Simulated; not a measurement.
# Counting the atoms in a cell of LiIn

LiIn, cubic, space group Fd3̄m (No. 227); a = 6.826 Å. The picture shows the structure after relaxing cell and atoms with r²SCAN.

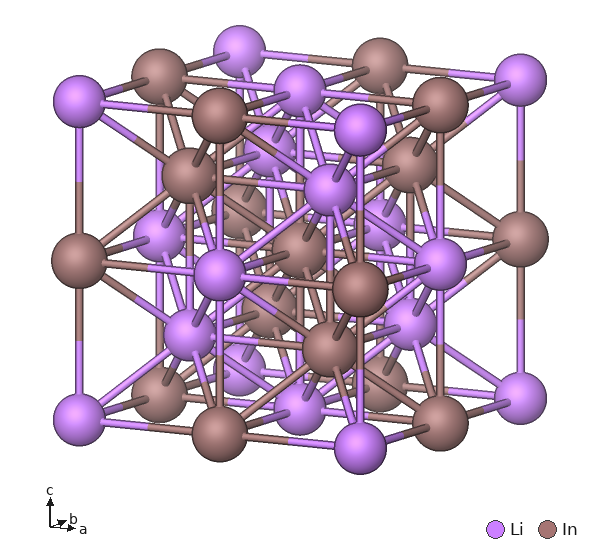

The picture shows more atoms than one cell owns: a corner is shared by eight cells, an edge by four and a face by two. That gives:

| element | place | drawn | share of each | atoms |
| --- | --- | --- | --- | --- |
| Li | at a corner | 8 | 1/8 | 1 |
| Li | on a face | 6 | 1/2 | 3 |
| Li | inside | 4 | 1 | 4 |
| In | on an edge | 12 | 1/4 | 3 |
| In | inside | 5 | 1 | 5 |

So the cell holds 8 Li and 8 In, which is eight formula units of LiIn.

Its volume is 318.11 Å³ and the atoms in it weigh 974.06 u, so the density is 974.06 × 1.6605 / 318.11 = 5.08 g/cm³.

The run says nothing on whether this crystal structure is the stable one.

The run (cell relaxation, r2SCAN, LiIn, 4 atoms, k-mesh 10×10×10, cutoff 500 eV) took 4.8 s on 4 threads of Intel Xeon 6975P-C (Granite Rapids), shared host.
